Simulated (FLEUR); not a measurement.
## LaCrAsO: which magnetic order is lowest

Wanted: the moments of LaCrAsO and the energy of each order that was tried.

Program: FLEUR MaX-R8.1. Level of theory: PBE; all-electron FLAPW, Dirac cores, scalar-relativistic bands. Results are calculated unless marked as measured.

### Step 1. The structure

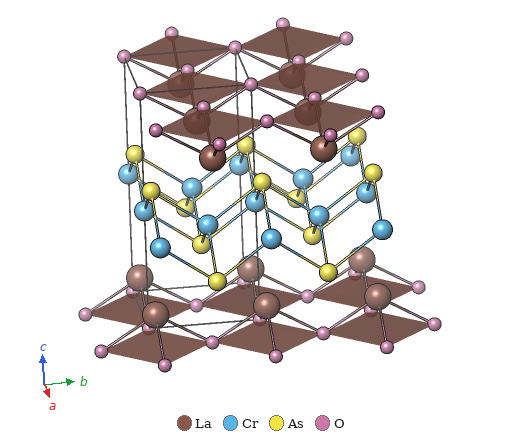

The cell as given, slightly off an axis (lanthanum brown, chromium blue, arsenic yellow, oxygen pink). 2×2×1 cells are drawn. Some periodic images of atoms are drawn too.

As a file:

```cif
data_structure
_symmetry_space_group_name_H-M 'P4/nmm:1'
_symmetry_Int_Tables_number 129
_cell_length_a 4.0412
_cell_length_b 4.0412
_cell_length_c 8.9863
_cell_angle_alpha 90.000
_cell_angle_beta 90.000
_cell_angle_gamma 90.000
_cell_volume 146.76
loop_
_atom_site_label
_atom_site_type_symbol
_atom_site_symmetry_multiplicity
_atom_site_Wyckoff_symbol
_atom_site_fract_x
_atom_site_fract_y
_atom_site_fract_z
_atom_site_occupancy
La1 La 2 c 0.50000 0.00000 0.13650 1
Cr1 Cr 2 b 0.00000 0.00000 0.50000 1
As1 As 2 c 0.50000 0.00000 0.66250 1
O1 O 2 a 0.00000 0.00000 0.00000 1
```

### Step 2. Start 1: ferro ++

The parallel start comes first: it shows whether parallel moments hold.

inpgen writes inp.xml from crystal.txt; cutoffs, mixing, functional, smearing and local orbitals are then set in the file. The k list default-1 (kpts.xml, not shown) is a Γ-centred 8×8×4 mesh; where the ranks do not divide the number of points, some are split in two of half the weight.

inp.xml reads:

```
<?xml version="1.0" encoding="UTF-8" standalone="no"?>
<fleurInput fleurInputVersion="0.39">
   <comment>
      LaCrAsO
   </comment>
   <calculationSetup>
      <cutoffs Kmax="3.82" Gmax="11.5" GmaxXC="11.5" numbands="0"/>
      <scfLoop itmax="90" minDistance="0.00002" maxIterBroyd="15" imix="Anderson" alpha="0.05" precondParam="0.0" spinf="2.0" sdNocoIR="T"/>
      <coreElectrons ctail="T" frcor="F" kcrel="0" coretail_lmax="0"/>
      <xcFunctional name="pbe" relativisticCorrections="F"/>
      <magnetism jspins="2"/>
      <soc l_soc="F" theta="0.0" phi="0.0" spav="F"/>
      <expertModes spex="0" secvar="F"/>
      <geometryOptimization l_f="F" forcealpha="1.0" forcemix="BFGS" epsdisp="0.00001" epsforce="0.00001"/>
      <ldaU l_linMix="F" mixParam="0.05" spinf="1.0"/>
   </calculationSetup>
   <cell>
      <bzIntegration valenceElectrons="92.0" mode="hist" fermiSmearingEnergy="0.00183747">
         <kPointListSelection listName="default-1"/>
         <xi:include xmlns:xi="http://www.w3.org/2001/XInclude" href="kpts.xml"> </xi:include>
      </bzIntegration>
      <xi:include xmlns:xi="http://www.w3.org/2001/XInclude" href="sym.xml"> </xi:include>
      <bulkLattice scale="1.0">
         <bravaisMatrix>
            <row-1>    7.6367612147335198     0.0000000000000000     0.0000000000000000</row-1>
            <row-2>    0.0000000000000000     7.6367612147335198     0.0000000000000000</row-2>
            <row-3>    0.0000000000000000     0.0000000000000000    16.9816458734929796</row-3>
         </bravaisMatrix>
      </bulkLattice>
   </cell>
   <atomSpecies>
      <species name="Lanthanum (La)" element="La" atomicNumber="57">
         <mtSphere radius="2.78" gridPoints="919" logIncrement="0.014"/>
         <atomicCutoffs lmax="10" lnonsphr="8"/>
         <electronConfig flipSpins="F">
            <coreConfig>(1s1/2) (2s1/2) (2p1/2) (2p3/2) (3s1/2) (3p1/2) (3p3/2) (4s1/2) (3d3/2) (3d5/2) (4p1/2) (4p3/2) (4d3/2) (4d5/2)</coreConfig>
            <valenceConfig>(5s1/2) (5p1/2) (5p3/2) (6s1/2) (5d3/2) (5d5/2)</valenceConfig>
            <stateOccupation state="(5d3/2)" spinUp="0.200000" spinDown="0.200000"/>
            <stateOccupation state="(5d5/2)" spinUp="0.300000" spinDown="0.300000"/>
         </electronConfig>
         <energyParameters s="6" p="6" d="5" f="4"/>
         <lo type="SCLO" l="0" n="5" eDeriv="0"/>
         <lo type="SCLO" l="1" n="5" eDeriv="0"/>
      </species>
      <species name="Chromium (2.501" element="Cr" atomicNumber="24">
         <mtSphere radius="2.3" gridPoints="761" logIncrement="0.016"/>
         <atomicCutoffs lmax="8" lnonsphr="6"/>
         <electronConfig flipSpins="F">
            <coreConfig>(1s1/2) (2s1/2) (2p1/2) (2p3/2)</coreConfig>
            <valenceConfig>(3s1/2) (3p1/2) (3p3/2) (4s1/2) (3d3/2) (3d5/2)</valenceConfig>
            <stateOccupation state="(4s1/2)" spinUp="0.5" spinDown="0.5"/>
            <stateOccupation state="(3d3/2)" spinUp="1.0" spinDown="1.0"/>
            <stateOccupation state="(3d5/2)" spinUp="2.7505" spinDown="0.2495"/>
         </electronConfig>
         <energyParameters s="4" p="4" d="3" f="4"/>
         <lo type="SCLO" l="0" n="3" eDeriv="0"/>
         <lo type="SCLO" l="1" n="3" eDeriv="0"/>
      </species>
      <species name="Arsenic (As)" element="As" atomicNumber="33">
         <mtSphere radius="2.3" gridPoints="761" logIncrement="0.016"/>
         <atomicCutoffs lmax="8" lnonsphr="6"/>
         <electronConfig flipSpins="F">
            <coreConfig>(1s1/2) (2s1/2) (2p1/2) (2p3/2) (3s1/2) (3p1/2) (3p3/2)</coreConfig>
            <valenceConfig>(4s1/2) (3d3/2) (3d5/2) (4p1/2) (4p3/2)</valenceConfig>
            <stateOccupation state="(4p1/2)" spinUp="0.500000" spinDown="0.500000"/>
            <stateOccupation state="(4p3/2)" spinUp="1.000000" spinDown="1.000000"/>
         </electronConfig>
         <energyParameters s="4" p="4" d="3" f="4"/>
      </species>
      <species name="Oxygen (O)" element="O" atomicNumber="8">
         <mtSphere radius="1.57" gridPoints="519" logIncrement="0.02"/>
         <atomicCutoffs lmax="6" lnonsphr="4"/>
         <electronConfig flipSpins="F">
            <coreConfig>(1s1/2)</coreConfig>
            <valenceConfig>(2s1/2) (2p1/2) (2p3/2)</valenceConfig>
            <stateOccupation state="(2p1/2)" spinUp="0.666667" spinDown="0.666667"/>
            <stateOccupation state="(2p3/2)" spinUp="1.333333" spinDown="1.333333"/>
         </electronConfig>
         <energyParameters s="2" p="2" d="3" f="4"/>
      </species>
   </atomSpecies>
   <atomGroups>
      <atomGroup species="Lanthanum (La)">
         <relPos label="                   1">1.000/4.000 -1.000/4.000 .1365000000</relPos>
         <relPos label="                   2">-1.000/4.000 1.000/4.000 -.1365000000</relPos>
         <force calculate="T" relaxXYZ="TTT"/>
      </atomGroup>
      <atomGroup species="Chromium (2.501">
         <relPos label="                   3">-1.000/4.000 -1.000/4.000 1.000/2.000</relPos>
         <relPos label="                   4">1.000/4.000 1.000/4.000 1.000/2.000</relPos>
         <force calculate="T" relaxXYZ="TTT"/>
      </atomGroup>
      <atomGroup species="Arsenic (As)">
         <relPos label="                   5">1.000/4.000 -1.000/4.000 -.3375000000</relPos>
         <relPos label="                   6">-1.000/4.000 1.000/4.000 .3375000000</relPos>
         <force calculate="T" relaxXYZ="TTT"/>
      </atomGroup>
      <atomGroup species="Oxygen (O)">
         <relPos label="                   7">-1.000/4.000 -1.000/4.000 .0000000000</relPos>
         <relPos label="                   8">1.000/4.000 1.000/4.000 .0000000000</relPos>
         <force calculate="T" relaxXYZ="TTT"/>
      </atomGroup>
   </atomGroups>
   <output dos="F" band="F" slice="F">
      <bandDOS minEnergy="-.5*Htr" maxEnergy="0.5*Htr" sigma="0.015" storeEVData="T"/>
      <plotting iplot="0" polar="F">
         <plot TwoD="T" vec1="  1.0  0.0  0.0" vec2="  0.0  1.0  0.0" vec3="  0.0  0.0  1.0" zero="  0.0  0.0  0.0" file="plot"/>
      </plotting>
      <moessbauerParams electricFieldGradient="F" isomerShift="F" coreHyperfine="F" valenceHyperfine="F"/>
   </output>
</fleurInput>
```

crystal.txt reads:

```
LaCrAsO
&input film=F cartesian=F /
4.04120000000  0.00000000000  0.00000000000
0.00000000000  4.04120000000  0.00000000000
0.00000000000  0.00000000000  8.98630000000
1.8897261246
1.0 1.0 1.0

8
57 0.50000000000  0.00000000000  0.13650000000
57 0.00000000000  0.50000000000  0.86350000000
24 0.00000000000  0.00000000000  0.50000000000 : 2.501
24 0.50000000000  0.50000000000  0.50000000000 : 2.501
33 0.50000000000  0.00000000000  0.66250000000
33 0.00000000000  0.50000000000  0.33750000000
8 0.00000000000  0.00000000000  0.00000000000
8 0.50000000000  0.50000000000  0.00000000000

&kpt div1=8 div2=8 div3=4 gamma=T /
```

Command:

```bash
OMP_NUM_THREADS=1 inpgen -f crystal.txt > inpgen.log  # inp.xml is then edited as shown
OMP_NUM_THREADS=1 mpirun -n 4 fleur_MPI > fleur.log
```

The program printed:

```text
Welcome to FLEUR        (www.flapw.de)
      MaX-Release 8.1          (www.max-centre.eu)

 ========== k-point set info ==========
 Selected k-point list: default-1
 k-point list type: mesh
 0 x 0 x 0
 Number of k points: 48

 ------------Calculation Setup---------------------------
 Number of MPI-tasks      :            4
 Number of PE/node        :            4
 Number of OMP-threads    :            1
 k-points in parallel     :            4
 pe's per k-point         :            1
 No of k-point loops      :           12
 Eigenvalue solver        :       lapack
 Number of basis functions:         1012
 Approximate size of matrices (H+S) per k-point:         0.015 GB
 --------------------------------------------------------
 Iteration:     1   Distance:      29.82103660 me/bohr^3
 Iteration:     2   Distance:      14.13613151 me/bohr^3
 Iteration:     3   Distance:      10.99046996 me/bohr^3
 Iteration:     4   Distance:       5.51455451 me/bohr^3
 Iteration:     5   Distance:       5.05394696 me/bohr^3
 Iteration:     6   Distance:       4.12317082 me/bohr^3
 Iteration:     7   Distance:       2.30503318 me/bohr^3
 Iteration:     8   Distance:       1.57426911 me/bohr^3
 Iteration:     9   Distance:       0.86485148 me/bohr^3
 Iteration:    10   Distance:       0.78075335 me/bohr^3
[... 14 iterations left out ...]
 Iteration:    25   Distance:       0.00078644 me/bohr^3
 Iteration:    26   Distance:       0.00072997 me/bohr^3
 Iteration:    27   Distance:       0.00020081 me/bohr^3
 Iteration:    28   Distance:       0.00010592 me/bohr^3
 Iteration:    29   Distance:       0.00016881 me/bohr^3
 Iteration:    30   Distance:       0.00015594 me/bohr^3
 Iteration:    31   Distance:       0.00012651 me/bohr^3
 Iteration:    32   Distance:       0.00005643 me/bohr^3
 Iteration:    33   Distance:       0.00002831 me/bohr^3
 Iteration:    34   Distance:       0.00001125 me/bohr^3

 ********************************************************************
 Run finished successfully
 Stop message:
   all done
 ********************************************************************

--- out.xml (last complete iteration) ---
<iteration numberForCurrentRun="   34" overallNumber="   34">
         [... left out ...]
         <bandgap value="0.0040048835" units="eV"/>
         <sumValenceSingleParticleEnergies value="-42.0865798295" units="Htr"/>
         <FermiEnergy value="0.3609323720" units="Htr"/>
         <valenceDensity>
            <mtCharges spin="1">
               <mtCharge atomType="1" total="4.3396279" s="1.0217801" p="2.8412870" d="0.3285207" f="0.1293013"/>
               <mtCharge atomType="2" total="7.4128873" s="1.1286927" p="3.1211179" d="3.1531009" f="0.0081734"/>
               <mtCharge atomType="3" total="6.6176913" s="0.6727795" p="0.9248018" d="5.0070405" f="0.0104045"/>
               <mtCharge atomType="4" total="2.5434417" s="0.7840346" p="1.7550483" d="0.0037425" f="0.0005332"/>
            </mtCharges>
            <mtCharges spin="2">
               <mtCharge atomType="1" total="4.3456312" s="1.0229434" p="2.8446636" d="0.3332498" f="0.1260774"/>
               <mtCharge atomType="2" total="5.1225476" s="1.1092740" p="3.1019816" d="0.9020099" f="0.0075992"/>
               <mtCharge atomType="3" total="6.7221502" s="0.6757038" p="1.0429405" d="4.9985782" f="0.0040000"/>
               <mtCharge atomType="4" total="2.5436735" s="0.7840798" p="1.7552355" d="0.0037375" f="0.0005374"/>
            </mtCharges>
            <spinDependentCharge spin="1" total="48.3533793" interstitial="6.5260829" mtSpheres="41.8272964"/>
            <spinDependentCharge spin="2" total="43.6466207" interstitial="6.1786157" mtSpheres="37.4680051"/>
            <totalCharge value="92.0000000000"/>
         </valenceDensity>
         [... left out ...]
         <allElectronCharges>
            <spinDependentCharge spin="1" total="124.3533792" interstitial="6.5265838" mtSpheres="117.8267954"/>
            <spinDependentCharge spin="2" total="119.6466207" interstitial="6.1791189" mtSpheres="113.4675018"/>
            <totalCharge value="243.9999999640"/>
         </allElectronCharges>
         <magneticMomentsInMTSpheres units="muBohr">
            <globalMagMoment atomType="1" vec="0.00000   0.00000  -0.00600"/>
            <localMagMoment atomType="1" vec="0.00000   0.00000  -0.00600"/>
            <globalMagMoment atomType="2" vec="0.00000   0.00000   2.29034"/>
            <localMagMoment atomType="2" vec="0.00000   0.00000   2.29034"/>
            <globalMagMoment atomType="3" vec="0.00000   0.00000  -0.10446"/>
            <localMagMoment atomType="3" vec="0.00000   0.00000  -0.10446"/>
            <globalMagMoment atomType="4" vec="0.00000   0.00000  -0.00023"/>
            <localMagMoment atomType="4" vec="0.00000   0.00000  -0.00023"/>
         </magneticMomentsInMTSpheres>
         <moessbauerParams unitsHFF="kG" unitsIS="e/bohr^3" unitsEFG="Htr/bohr^2">
         </moessbauerParams>
         <totalEnergy value="   -23770.1251138428" units="Htr">
            <sumOfEigenvalues value="   -14371.6033957973">
               <coreElectrons value="-14329.5168159678"/>
               <valenceElectrons value="-42.0865798295"/>
            </sumOfEigenvalues>
            <densityCoulombPotentialIntegral value="-38560.0158494376"/>
            <densityEffectivePotentialIntegral value="-39460.4460112661"/>
            <chargeDenXCDenIntegral value="-691.0232657915"/>
            <FockExchangeEnergyValence value="0.0000000000"/>
            <FockExchangeEnergyCore value="0.0000000000"/>
            <atomTypeDependentContributions atomType="1">
               <electronNucleiInteractionDifferentMTs value="20646.6642065783"/>
               <MadelungTerm value="-62.7327461511"/>
            </atomTypeDependentContributions>
            <atomTypeDependentContributions atomType="2">
               <electronNucleiInteractionDifferentMTs value="2497.8768577170"/>
               <MadelungTerm value="-22.0728425657"/>
            </atomTypeDependentContributions>
            <atomTypeDependentContributions atomType="3">
               <electronNucleiInteractionDifferentMTs value="5442.3963996075"/>
               <MadelungTerm value="-33.0797926974"/>
            </atomTypeDependentContributions>
            <atomTypeDependentContributions atomType="4">
               <electronNucleiInteractionDifferentMTs value="175.9468050815"/>
               <MadelungTerm value="-7.1668884028"/>
            </atomTypeDependentContributions>
            <tkbTimesEntropy value="0.0010600912"/>
            <freeEnergy value="-23770.1261739340"/>
            <extrapolationTo0K value="-23770.1256438884"/>
         </totalEnergy>
         <densityConvergence units="me/bohr^3">
            <chargeDensity spin="1" distance="0.0000068224"/>
            <chargeDensity spin="2" distance="0.0000062148"/>
            <overallChargeDensity distance="0.0000066134"/>
            <spinDensity distance="0.0000112517"/>
         </densityConvergence>
      </iteration>
```

Run time: 6.9 min. Hardware: 4 MPI ranks of Arm Neoverse V1, shared host; peak memory 0.51 GiB; 28 min of CPU time.

Spin moment in the muffin-tin sphere by atom:

```tsv
atom	spin moment in the muffin-tin sphere (μB)
La1	-0.01
La2	-0.01
Cr3	2.29
Cr4	2.29
As5	-0.10
As6	-0.10
O7	0.00
O8	0.00
```

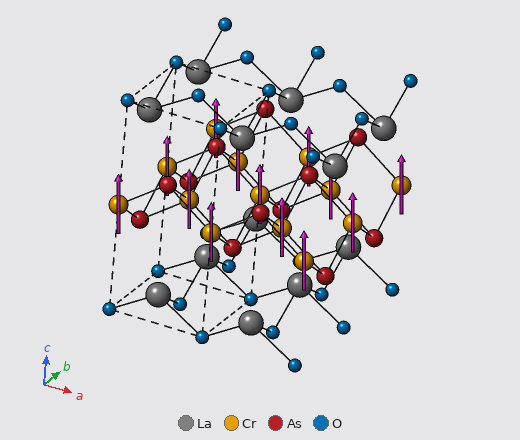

Spin moment in the muffin-tin sphere as arrows, the longest 2.29 μB. Up and down stand for the sign. Arrows give size and sign along the axis of quantisation, drawn up and down the page. 2×2×1 cells are drawn. Some periodic images of atoms are drawn too.

This step gave:

```
free energy                                                       : -646818.0844 eV
program's band gap on this mesh (in a metal only a level spacing) : 0.004005 eV
magnetization                                                     : 4.707 μB
final state                                                       : ferromagnetic, with opposed induced moments
```

After 34 cycles the largest moment stands at 2.29 μB.

[end of part 1 of 3]

[Logs and program files are shortened in this print: banners, set-up blocks, solver, clock and traceback lines can be left out without a mark of their own.]

[Logs are printed without paths, hosts, clocks, repeated set-up lines and the standing remarks that a program may print on its own settings, such as how far it seeks lower states.]

[Hosts, paths, dates, database ids (printed as entryN), source tags and the programs' standing remarks are cut or masked in the printed files.]

[Where a cell is said to come from a database of computed structures, the database is the Materials Project.]
